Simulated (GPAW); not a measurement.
**Energy-loss spectra of TiS2 at finite momentum**

What would EELS show for TiS2 at finite q? The cell comes from an older database entry, whose edges can differ from later determinations, mostly by under a per cent.

Method: DFT, PBE, plane-wave PAW (GPAW data sets), scalar-relativistic, RPA, finite momentum transfer, in GPAW 26.7.0.

The database entry behind the starting cell is an old determination (1949), so it need not match the best structure at ambient conditions.

### 1. Starting point

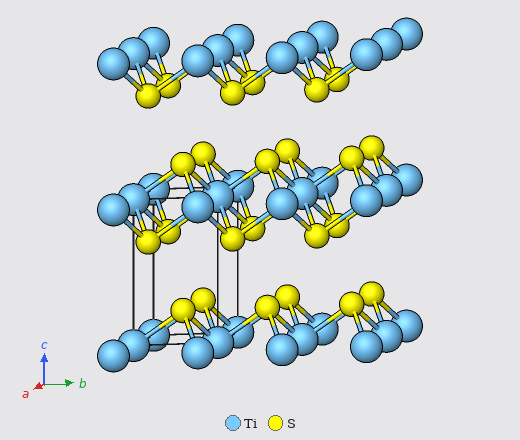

The starting structure, seen slightly off an axis (titanium blue, sulfur yellow). 2×3×2 cells are drawn. Bonds to atoms that aren't drawn are left out. Some periodic images of atoms are drawn too.

Structure file:

```xyz
3
Lattice="3.4120 0.0000 0.0000 -1.7060 2.9549 0.0000 0.0000 0.0000 5.6950" Properties=species:S:1:pos:R:3 pbc="T T T"
Ti    0.0000    0.0000    0.0000
S     1.7060    0.9850    4.2713
S     0.0000    1.9699    1.4238
```

### 2. Bands for the response

At the fixed density, many empty bands are solved on the mesh of the response, since the spectrum sums over them.

This step: DFT, PBE, plane-wave PAW (GPAW data sets), scalar-relativistic, bands at fixed density (GPAW 26.7.0).

Contents of nscf.py:

```python
from ase.dft.bandgap import bandgap
from gpaw import GPAW, FermiDirac

calc = GPAW('gs.gpw').fixed_density(kpts={'size': (12, 12, 6), 'gamma': True}, nbands=61, convergence={'bands': 55},
                                    occupations=FermiDirac(0.05), txt='nscf.txt')
print('gap (eV)', bandgap(calc, output=None)[0])
print('direct gap (eV)', bandgap(calc, direct=True, output=None)[0])
print('top band over the Fermi level (eV)', min(calc.get_eigenvalues(kpt=k)[54] for k in range(len(calc.get_ibz_k_points()))) - calc.get_fermi_level())
calc.write('full.gpw', mode='all')
```

Run with:

```sh
> OMP_NUM_THREADS=1 python nscf.py
```

Numbers of over 12 decimals in the logs are rounded to 6 here.

The program printed:

```text
Diagonalizing LCAO Hamiltonian
Converting LCAO to pw mode
convergence criteria:
- Maximum integral of absolute [eigenst]ate change: 4e-08 eV^2 / valence electron
maximum number of iterations: 150

SCF iterations
|iter     |      energy | eigst |  dens |
|iter:   1||             | +3.72 |       |
|iter:   2||             | +2.48 |       |
|iter:   3||             | +1.30 |       |
[...]
|iter:  11||             | -6.67 |       |
|iter:  12||             | -7.21 |       |
|iter:  13||             | -7.71c|       |
SCF steps: 13
  __  _  _
 | _ |_)|_||  |
 |__||  | ||/\| - 26.7.0

Versions:
  Python: 3.12.14
  ASE:    3.29.0
  Numpy:  2.5.5
  Scipy:  1.18.1
  Libxc:  7.0.0

Input parameters:
  mode=PW(ecut=500.0),
  convergence={'bands': 55},
  gpts=array([18, 18, 30]),
  kpts=MonkhorstPack(size=(12, 12, 6), gamma=True),
  maxiter=150,
  nbands=61,
  occupations=Occupations(name='fermi-dirac', width=0.05, fixmagmom=False),
  parallel={},
  xc=XC(name='PBE')

--- standard output ---
gap (eV) 0.0
direct gap (eV) 0.0
top band over the Fermi level (eV) 36.054541
```

Wall time 3.6 min (1 thread of Arm Neoverse V1, shared host); peak memory 0.32 GiB.

### 3. Loss at finite momentum

At finite momentum transfer the loss function −Im 1/ε shows plasmons and single-particle transitions.

This step: DFT, PBE, plane-wave PAW (GPAW data sets), scalar-relativistic, RPA, finite momentum transfer (GPAW 26.7.0).

Contents of eels.py:

```python
import numpy as np
from gpaw.response.df import DielectricFunction

df = DielectricFunction('full.gpw', frequencies={'type': 'nonlinear', 'domega0': 0.03, 'omega2': 8},
                        ecut=50,
                        eta=0.15,
                        nbands=55,
                        txt='df.txt')
for i, q_c in enumerate([[0.0833333333, 0.0000000000, 0.0000000000], [0.1666666667, 0.0000000000, 0.0000000000], [0.2500000000, 0.0000000000, 0.0000000000], [0.3333333333, 0.0000000000, 0.0000000000], [0.4166666667, 0.0000000000, 0.0000000000]]):
    df.get_eels_spectrum(xc='RPA', q_c=np.array(q_c), filename=f'eels_{i}.csv')
```

Run with:

```sh
> OMP_NUM_THREADS=1 python eels.py
```

The program printed:

```text
Using integrator: PointIntegrator
NonLinearFrequencyDescriptor(from 0.000 to 98.221 eV, 539 points)
Nonperiodic BCs:  [False False False]
Using integrator: PointIntegrator
NonLinearFrequencyDescriptor(from 0.000 to 98.221 eV, 539 points)
Nonperiodic BCs:  [False False False]
Using integrator: PointIntegrator

Calculating chi0 body with:
    Ground state adapter containing:
    Number of spins: 1
    Number of kpoints: 864
    Number of irreducible kpoints: 100
    Number of completely occupied states: 9
    Number of partially occupied states: 14

    Linear response parametrization:
    q_c: [0.0833333333, 0.0, 0.0]
    Number of frequency points: 539
    Planewave cutoff: 50.0
    Number of bands: 55
    Number of planewaves: 39
    Broadening (eta): 0.15

Integrating chi0 body.

Symmetries of q_c:
    Direct symmetries (Uq -> q): 2
    Indirect symmetries (TUq -> q): 0
In total 2 allowed symmetries.

468 groups of equivalent kpoints. 45.833333% reduction.

Integral kind: spectral function
```

Wall time 5.5 min (1 thread); peak memory 0.29 GiB.

Read-outs, printed or worked out from the files:

```
centre of weight of the strongest loss peak in the window : 22.19 eV
```

The loss function −Im 1/ε(q,E) has structure finer than the step of the table below, so its rows give means over 2.5 eV, whole bins alone (the curve runs from 0 to 36 eV). Peaks (eV: height): q = 0.18 Å⁻¹ 22.72: 2.78; q = 0.35 Å⁻¹ 22.58: 2.70; q = 0.53 Å⁻¹ 8.03: 0.541, 22.72: 2.42; q = 0.71 Å⁻¹ 8.09: 0.546, 23.59: 2.07; q = 0.89 Å⁻¹ 8.21: 0.519, 24.66: 1.76.

The momentum lies along (0.87, 0.50, 0.00); shown as far as the bands summed reach, 36 eV; sum at mesh points, not converged in k. Table of loss function −Im 1/ε(q,E) by energy loss; means over each step:

```tsv
energy loss (eV)	q = 0.18 Å⁻¹	q = 0.35 Å⁻¹	q = 0.53 Å⁻¹	q = 0.71 Å⁻¹	q = 0.89 Å⁻¹
2.5	0.0738	0.0628	0.0497	0.0421	0.0378
5.0	0.129	0.129	0.128	0.123	0.116
7.5	0.372	0.364	0.351	0.330	0.293
10.0	0.281	0.266	0.241	0.224	0.220
12.5	0.472	0.434	0.384	0.329	0.290
15.0	0.683	0.668	0.636	0.583	0.512
17.5	1.08	1.05	0.986	0.906	0.794
20.0	1.65	1.52	1.31	1.10	0.917
22.5	2.40	2.30	2.12	1.86	1.54
25.0	1.19	1.29	1.42	1.54	1.58
27.5	0.459	0.525	0.639	0.784	0.952
30.0	0.240	0.265	0.295	0.342	0.425
32.5	0.131	0.136	0.151	0.179	0.226
```

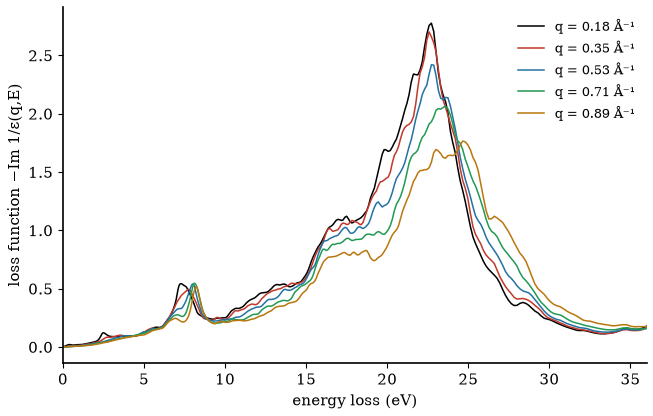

Loss function −Im 1/ε(q,E) against energy loss.

### 4. Outcome

* centre of weight of the strongest loss peak in the window (loss at finite momentum, q = 0.18 per Å): 22.2 eV

At q = 0.18 Å⁻¹ the loss function has distinct maxima near 7.3 eV and 22.7 eV. Loss at finite momentum: the centre of weight of the main loss peak, taken over the points above half height, moves from 22.2 eV at q = 0.18 Å⁻¹ to 23.8 eV at 0.89 Å⁻¹. Heights and fine structure depend on the k-mesh and the broadening typed. The window ends at 36 eV, and stronger loss can lie above it. 

[Machine, clock and banner lines and Python warnings are left out of the logs.]

[Logs are printed without paths, hosts, clocks, repeated set-up lines and the standing remarks that a program may print on its own settings, such as how far it seeks lower states.]

[Hosts, paths, dates, database ids (printed as entryN), source tags and the programs' standing remarks are cut or masked in the printed files.]
